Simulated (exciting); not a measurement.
Consider GaN.

Input file:

```
<input>
  <title>GaN</title>
  <structure speciespath="./" tshift="false">
    <crystal scale="1.88972612463">
      <basevect>0.000000000000 3.186931121900 0.000000000000</basevect>
      <basevect>-2.602118364700 1.593465561000 0.919987770600</basevect>
      <basevect>0.000000000000 1.593465561000 2.759963311700</basevect>
    </crystal>
    <species speciesfile="Ga.xml" rmt="2">
      <atom coord="0.000000000000 0.000000000000 0.000000000000" bfcmt="0 0 -8"/>
    </species>
    <species speciesfile="N.xml" rmt="1.45">
      <atom coord="0.250000000000 0.250000000000 0.250000000000" bfcmt="0 0 0"/>
    </species>
  </structure>
  <groundstate do="fromscratch" ngridk="7 7 7" rgkmax="7.5" gmaxvr="14" lmaxapw="10" lmaxmat="10" lmaxvr="8" xctype="LDA_PW" stype="Fermi Dirac" swidth="0.00036749" nempty="20" ValenceRelativity="iora*" epsengy="1e-05" epspot="1e-05" maxscl="90" tforce="true" outputlevel="normal">
    <spin reducebf="0.5"/>
  </groundstate>
  <properties>
    <chargedensityplot>
      <plot3d>
        <box grid="16 16 16">
          <origin coord="0 0 0"/>
          <point coord="1 0 0"/>
          <point coord="0 1 0"/>
          <point coord="0 0 1"/>
        </box>
      </plot3d>
    </chargedensityplot>
    <elfplot>
      <plot3d>
        <box grid="16 16 16">
          <origin coord="0 0 0"/>
          <point coord="1 0 0"/>
          <point coord="0 1 0"/>
          <point coord="0 0 1"/>
        </box>
      </plot3d>
    </elfplot>
    <exccplot>
      <plot3d>
        <box grid="16 16 16">
          <origin coord="0 0 0"/>
          <point coord="1 0 0"/>
          <point coord="0 1 0"/>
          <point coord="0 0 1"/>
        </box>
      </plot3d>
    </exccplot>
  </properties>
</input>
```

Launched as:

```sh
OMP_NUM_THREADS=1 exciting_smp
```

Below, planes, directions and counts refer to the conventional cell (a = 4.51 Å, b = 4.51 Å, c = 4.51 Å, α = 90.00°, β = 90.00°, γ = 90.00°).

Space group F-43m; a structure from a database of computed crystals, not necessarily the ambient phase; spin-polarised.

Theory: Kohn-Sham DFT of a periodic cell, LDA, all-electron LAPW+lo, shipped species files in exciting.

**What can the converged electron density and electron localisation function tell about the bonding?**

Ga–N (1.95 Å): ρ at the midpoint is about 0.74 e/Å³; the ELF peaks at about 0.85 in the valence shell of N, 0.6 Å from its nucleus, and is about 0.35 at the midpoint.

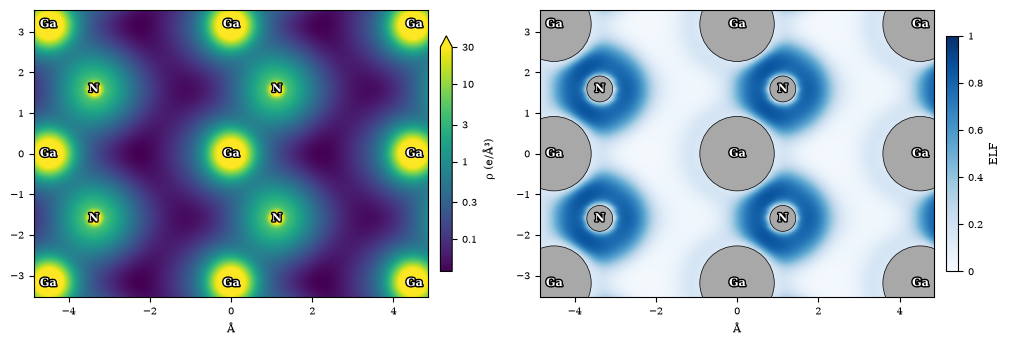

Computed electron density and electron localisation function on the (011) plane of the conventional cell, in this order. Grey discs cover the atomic cores in the ELF map. 

Run time: the LDA single point behind this (2 atoms in its input) needed 2.3 min of wall time on one thread of Arm Neoverse V1. The host was shared with other jobs, which can slow a run.
